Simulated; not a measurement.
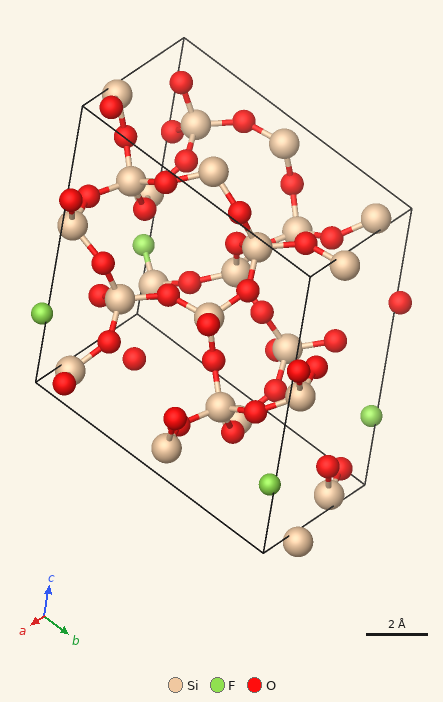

*The structure as given in the input (ball-and-stick view of the cell of the calculation, seen slightly off an axis). An atom can appear more than once, as a periodic image.*

Near neighbours in the periodic cell (some may lie outside the picture): Si has 4 O at 1.62 to 1.64 Å; Si has 1 F at 1.62 Å and 3 O at 1.61 to 1.62 Å; Si has 3 O at 1.64 to 1.65 Å; F has 1 Si at 1.62 Å; O has 2 Si at 1.61 to 1.65 Å.

## Run report: Si16O31F, single-point calculation (part 1 of 2)

System: Si16O31F (defect cell, 48 atoms in the cell).
Method: DFT PBE, scalar-relativistic, plane waves, PAW, spin-polarised.

The structure derives from an entry of the Crystallography Open Database.

### Input
```yaml
crystal:
  lattice:
    - [-4.9329, 4.9329, 6.4645]
    - [4.9329, -4.9329, 6.4645]
    - [4.9329, 4.9329, -6.4645]
  atoms:
    - { symbol: Si, position: [0.6559185519, 0.1532369011, 0.3104239619] }
    - { symbol: Si, position: [0.1747175818, 0.6704142418, 0.3324021402] }
    - { symbol: Si, position: [0.1794038199, 0.1664123206, 0.831836931] }
    - { symbol: Si, position: [0.6369337999, 0.6471800903, 0.7988046851] }
    - { symbol: Si, position: [0.7924245697, 0.4809071972, 0.0081907464] }
    - { symbol: Si, position: [0.2809475739, 0.9656746793, 0.0121130085] }
    - { symbol: Si, position: [0.2643956116, 0.4517377571, 0.4962446138] }
    - { symbol: Si, position: [0.8003003409, 0.9707768728, 0.5007131402] }
    - { symbol: Si, position: [0.0592911739, 0.0663988113, 0.1604914925] }
    - { symbol: Si, position: [0.5902032462, 0.593240737, 0.175610682] }
    - { symbol: Si, position: [0.6223924477, 0.1067673482, 0.7002607179] }
    - { symbol: Si, position: [0.0827442423, 0.5986620674, 0.6892715922] }
    - { symbol: Si, position: [0.70134855, 0.0230077308, -0.0183439369] }
    - { symbol: Si, position: [0.2191902719, 0.537031671, 0.0023629482] }
    - { symbol: Si, position: [0.2664529561, 0.0593850831, 0.5402246284], spin: 0.11 }
    - { symbol: Si, position: [0.7034574362, 0.5292239959, 0.4880747822] }
    - { symbol: F, position: [-0.0189359101, -0.026852762, 0.2277628101], spin: 0.05 }
    - { symbol: O, position: [0.5755818915, 0.5303438643, 0.3024602661] }
    - { symbol: O, position: [0.5757886792, 0.0392277442, 0.8084150913] }
    - { symbol: O, position: [0.0783894442, 0.5447830328, 0.8268743739] }
    - { symbol: O, position: [0.6524400954, 0.3377000643, 0.4388920707] }
    - { symbol: O, position: [0.2144943176, 0.8650190094, 0.4905594532], spin: 0.05 }
    - { symbol: O, position: [0.160334339, 0.3447368922, 0.9493110913] }
    - { symbol: O, position: [0.6320129401, 0.8315416175, 0.9265307637] }
    - { symbol: O, position: [0.4684328497, 0.007977893, 0.1870573861] }
    - { symbol: O, position: [0.9736623865, 0.5584698271, 0.208068274] }
    - { symbol: O, position: [0.9930369058, 0.0146961622, 0.6665296705] }
    - { symbol: O, position: [0.4514825222, 0.4997648468, 0.6759230156] }
    - { symbol: O, position: [0.6420468995, 0.460539953, 0.0425110649] }
    - { symbol: O, position: [0.1375201248, 0.944001607, 0.0577929223] }
    - { symbol: O, position: [0.1258833573, 0.4593085426, 0.5507931005] }
    - { symbol: O, position: [0.6768133587, 0.969820667, 0.5745916843] }
    - { symbol: O, position: [0.7982122866, 0.1135980089, 0.4514407631] }
    - { symbol: O, position: [0.2817134032, 0.584093379, 0.4371808205] }
    - { symbol: O, position: [0.2907984241, 0.1206972453, 0.9838482432] }
    - { symbol: O, position: [0.7823307749, 0.6065162961, 0.9352302836] }
    - { symbol: O, position: [0.7088397787, 0.157539408, 0.1718088646] }
    - { symbol: O, position: [0.2299778353, 0.6708181103, 0.1945250065] }
    - { symbol: O, position: [0.279705668, 0.1883228193, 0.7392107827], spin: 0.05 }
    - { symbol: O, position: [0.6852238096, 0.6560591175, 0.6596126418] }
    - { symbol: O, position: [0.8871431748, 0.0734521783, 0.0125484791] }
    - { symbol: O, position: [0.4056537489, 0.5927192623, 0.0396605682] }
    - { symbol: O, position: [0.4466707975, 0.1167593809, 0.5621105528], spin: 0.05 }
    - { symbol: O, position: [0.8991766524, 0.5995701052, 0.5550935761] }
    - { symbol: O, position: [0.2026779025, 0.2558419543, 0.322138154], spin: 0.02 }
    - { symbol: O, position: [0.7343996492, 0.7832589308, 0.3116437755] }
    - { symbol: O, position: [0.7720890278, 0.2951274248, 0.8495792371] }
    - { symbol: O, position: [0.2271815263, 0.7875314655, 0.8183390415] }
magnetization:
  spin_polarized: true
basis:
  ecutwfc: 420
  fft_grid_basis: typed
kpoints:
  mp_grid: { grid: [2, 2, 2] }
hamiltonian:
  xc: pbe
  pseudopotentials: { kind: paw }
scf:
  occupations: { method: gaussian, width: 0.05 }
  n_extra_bands: 18
output:
  forces: true
  stress: false
  eigenvalues: true
  bader: false
  write_density: false
  volumetric_format: npy
  populations: true
  band_densities:
    - { e_range: [-1.36, -0.75] }
    - { e_range: [0.75, 1.36] }
    - { e_range: [-0.9, -0.73] }
    - { e_range: [0.73, 1.04] }
  dos:
    e_range: [-30, 8]
    de: 0.02
    method: { smearing: { sigma: 0.03, scheme: gaussian } }
    projected: { site_lists: { F: [F], O: [O], Si: [Si] } }
checkpoint:
  read: start.run
  write: ck
  compress: false
  write_wavefunctions: false
  write_every: 100000
```

Run as:
```bash
dft run input.yaml --threads 4 --pin off --max-ram 10240MiB --backend cpu --events-out ev --progress --plain --runs-dir out
```

### Log
```
Warning: the band count 147 (scf.n_extra_bands) hosts the net moment |M| = 0.3300 μB (N_el = 257) but caps the reachable moment at 2·n_bands − N_el = 37.0000 μB, below the 177 bands that the automatic rule leaves for it — a moment growing past the seed, or the majority channel's smearing tail, pins there with fewer empty majority states than that count leaves; raise or omit scf.n_extra_bands unless the cap is intended
Warning: checkpoint.read: spin seed differs: saved 9aac36a0377c…, current a75530c9f015…; the loaded state replaces the seed-built initial guess (but the starting_ns of a DFT+U solve that opens without the state's occupation matrices), so the run may converge into the producing seed's basin, or, where the symmetry group that follows from this deck's starting moments and starting_ns does not hold the saved magnetisation, lose that magnetisation at its first build. Where atoms have moved since the state was saved, this difference can also decide whether moments are moved with them. A self-consistent run of this deck without the state starts from its starting moments and, under a DFT+U term, its starting_ns
scf.n_extra_bands = 18 over 129 filled bands (N_el = 257.0): the run solves 147 bands
Engine: dft, x86_64-unknown-linux-gnu
Pseudopotentials: kind: paw
Pseudopotential: Si, paw, valence charge 4, recommended cutoff 420 eV (normal), Si.paw
Pseudopotential: F, paw, valence charge 7, recommended cutoff 420 eV (normal), F.paw
Pseudopotential: O, paw, valence charge 6, recommended cutoff 420 eV (normal), O.paw
Functional definition: PBE
  parameter kappa = 0.804
  parameter beta = 0.06672455060314922
  exchange = pbe_x(kappa = kappa, mu = beta*pi^2/3)
  correlation = pbe_c(beta = beta)
Crystal: 48 atoms, lattice volume = 629.216 Å³
Basis set: ecut = 420 eV, 12345 PW (Γ), exchange–correlation on 128×128×128 points (8 copies of the dense FFT grid, shifted against one another)
Bands: 147, of which v1, the nominal top of the filled ones, is band 129 counted from 1 (128 counted from 0)
Symmetry: 1 space group operations
Space group: P1 (ITA 1), of the structure as read, at distance tolerance 8.6e-5 Å
Magnetic group: BNS 1.1 (UNI 1), of the structure as read, at distance tolerance 8.6e-5 Å
k-points: 8
Non-local potential: Si, projectors of the file, l = 0: 2, l = 1: 2, l = 2: 2
Non-local potential: F, projectors of the file, l = 0: 2, l = 1: 2, l = 2: 1
Non-local potential: O, projectors of the file, l = 0: 2, l = 1: 2, l = 2: 1
PAW form: soft (Blöchl's): semilocal exchange-correlation on the pseudo side does not see the compensation charge
PAW one-centre angular grid: Si, 110 points (default); XC on 64 Gauss nodes
PAW one-centre angular grid: F, 110 points (default); XC on 64 Gauss nodes
PAW one-centre angular grid: O, 110 points (default); XC on 64 Gauss nodes
Initial density: read from a saved state, or passed on in memory by an earlier SCF of this step, an earlier step, the calling program or the single point that the run made first
Stability of the state it starts from, as read at its close in the collinear treatment: not read negative (Ritz values of 1 − χ₀K, real part plus size of imaginary part, from 0.82 to 0.83, by its mixing steps under no symmetry); its run was given moments
Starting moments: Σ|m| = 0.33 μB on 6 of 48 sites; this step starts from the density that it was given
Initial wavefunctions: pseudopotential atomic-orbital guess
Functional: x = pbe(κ = 0.804, μ = 0.2195149727645171), c = pbe(β = 0.06672455060314922)
iter 1 solved again at ethr=5.87e-8 eV; its pass at ethr=3.10e-3 eV (dr2=1.51e-4 eV) is discarded
SCF iter   1: F=—  HF=-28622.212734 eV  |F-HF|=—  |Δ(HF+E_count)|=         —  Δρ=7.74e-7 (↑6.45e-7 ↓7.74e-7)  dr2=1.01e-8  dr2_m=2.29e-10  M=1.000 μB ∫|m|=1.035 μB  β_m=0.30  ethr=5.87e-8  ⟨swp⟩=4.4  Hψ=21050  notcnv=0
eigensolver tolerance schedule: the retry pair's looser diagonalisation over-reported the residual by 14908.78 of it (diagonalisation noise at 0.39 of the residual, at the tolerance the schedule requests for it); recorded, not acted on — ethr = c·dr2/N_el stays at c = 1.0e-1
preconditioner: auto → Resta (q_TF=auto, 2.350 Å⁻¹)  ε∞=3.4  [insulator: Δε(μ)=1.523 eV  Ē_g=15.266 eV  σ=0.050 eV  W_gap=1.00  n_scr=152 (ndim 8)  ℏωp=23.6 eV  f_vac=0.142  D(μ)=0.00/eV (n_scr^D=0)  ε∞_Penn≈3.4]
spin=Collinear: Resta preconditioning applied to the charge; magnetization (m = ρ↑ − ρ↓) channel mixes plain (no charge-response kernel on spin).
SCF iter   2: F=—  HF=-28622.213368 eV  |F-HF|=—  |Δ(HF+E_count)|=   6.34e-4  Δρ=3.27e-7 (↑2.74e-7 ↓3.27e-7)  dr2=2.61e-9  dr2_m=1.23e-10  M=1.000 μB ∫|m|=1.035 μB  β_m=0.40  ethr=3.94e-12  ⟨swp⟩=11.6  Hψ=11061  notcnv=0
SCF iter   3: F=-28622.213368 eV  HF=-28622.213368 eV  |F-HF|=9.53e-10  |Δ(HF+E_count)|=   1.18e-9  Δρ=1.60e-7 (↑1.57e-7 ↓1.60e-7)  dr2=9.65e-10  dr2_m=4.41e-11  M=1.000 μB ∫|m|=1.035 μB  ethr=1.02e-12  ⟨swp⟩=1.0  Hψ=6405  notcnv=0
SCF 1 converged in 3 iterations: F = -28622.213368 eV  dr2 = 9.65e-10
  greatest PAW one-centre occupation: 0.937 electrons in one spin orbital (limit 2), on the F atom at site 16 (counted from 0), in its partial waves of l = 0
SCF converged after 3 iterations
Magnetization: 1.0000 μB (129.0000 up, 128.0000 down)
Absolute magnetization: 1.0379 μB (∫|ρ↑−ρ↓|, with the PAW one-centre terms)
Spin contamination: 0.0018 ħ² per cell (⟨S²⟩ above its minimum at these occupations)
Per-site moments (μB) at R_I (Å): [(1.3970091894247244e-5, 0.6699128634362791), (0.0008527629777359896, 0.6684902091630995), (0.0015090449212576385, 0.6697020941392083), (2.0066263661755153e-5, 0.6689374024036121), (6.113439846836884e-5, 0.6667315149162344), (0.0002249987354909999, 0.6681207877695475), (0.00012909530274821996, 0.6678446511190991), (4.8644196337932346e-5, 0.668405661758177), (-0.00022346217296159381, 0.6650694702124953), (4.023726177734849e-6, 0.669426839905392), (0.0042110664247642406, 0.6687883389948759), (2.3756573733899752e-5, 0.6687952560282765), (3.81361434387977e-5, 0.6663553053361867), (6.664577298627238e-6, 0.6687079246393145), (0.10706992586122956, 0.6780783972716763), (5.888989896691044e-6, 0.6679139442505434), (0.05200320785661635, 0.6668360891413123), (8.169551487661944e-5, 0.6691275162078483), (0.000857520451302726, 0.6663553053361867), (3.6458846341323944e-5, 0.6706861595397094), (2.9994104980291232e-5, 0.6699128634362791), (0.04600938488023714, 0.6685528389906219), (0.0008776417952147141, 0.6703403849743235), (0.0009907888585866797, 0.6704391519518773), (9.75720645036297e-5, 0.670356678507623), (0.00011822389466670141, 0.6667315149162344), (0.0003210396925500561, 0.668405661758177), (0.0004314402500029333, 0.6703233660780443), (0.00025190166839062997, 0.669426839905392), (0.003417243356917114, 0.6670958506832732), (0.0006418889212553518, 0.6678446511190991), (0.0017602705587640328, 0.6687883389948759), (0.0004900227394575542, 0.6702498457672087), (0.002828144516368297, 0.6695539525266494), (0.002438703296687408, 0.6681207877695475), (0.00025707671461775014, 0.6692862574355917), (0.0002346430096789488, 0.67048210746953), (0.00018601037886856753, 0.6687079246393145), (0.05257333559233124, 0.6709237155689614), (8.190172867578218e-5, 0.6679139442505434), (0.0017805433403451948, 0.6702743937739891), (8.916754528253956e-5, 0.6713099428301632), (0.04521511546003166, 0.6701218500023536), (4.274675571824097e-5, 0.6690404875220392), (0.01618275121964443, 0.6650694702124953), (0.00018530245841925314, 0.6692901615687806), (0.002610130318338329, 0.6710538973904877), (0.00033682384718732147, 0.6703605496447403)]
Free energy (F): -28622.213368 eV
Harris-Foulkes:  -28622.213368 eV  (|F-HF|=9.53e-10)
Internal energy: -28622.213368 eV  (E = F + TS)
E sigma→0 (E₀):  -28622.213368 eV
Fermi energy:    6.004876 eV
--- Per-component energies (eV) ---
  E_band       = -1200.564079
  E_kinetic    = 6461.956241
  E_local      = -16461.291949  (includes V_loc(G=0)·N_el)
  E_nonlocal   = 1947.619515
  E_hartree    = 5951.881498
  E_xc         = -3274.377024
  E_vxc        = -3801.735520  (∫ρ·V_xc dr)
  E_paw        = -13337.930781  (= ΣΔE_a)
  E_vpaw       = -1250.957262  (= ΣTr[D̂ρ^β])
  E_aug_tail   = 0.082150  (compensation charges beyond the density's cutoff)
  E_ewald      = -9910.153018
  E_smearing   = -0.000000  (= −TS)
  E_closure    = 0.000000  (closes the sum)
  Σ components = -28622.213368   (vs F -28622.213368, Δ=0.00e0)
```

The run behind this (48 atoms in its input, 3 SCF iterations) needed 35 s (wall time) on 4 threads of Intel Xeon Platinum 8259CL (Skylake/Cascade Lake), with a peak memory of 2.8 GiB. The machine was shared with other jobs. The program was a development build.
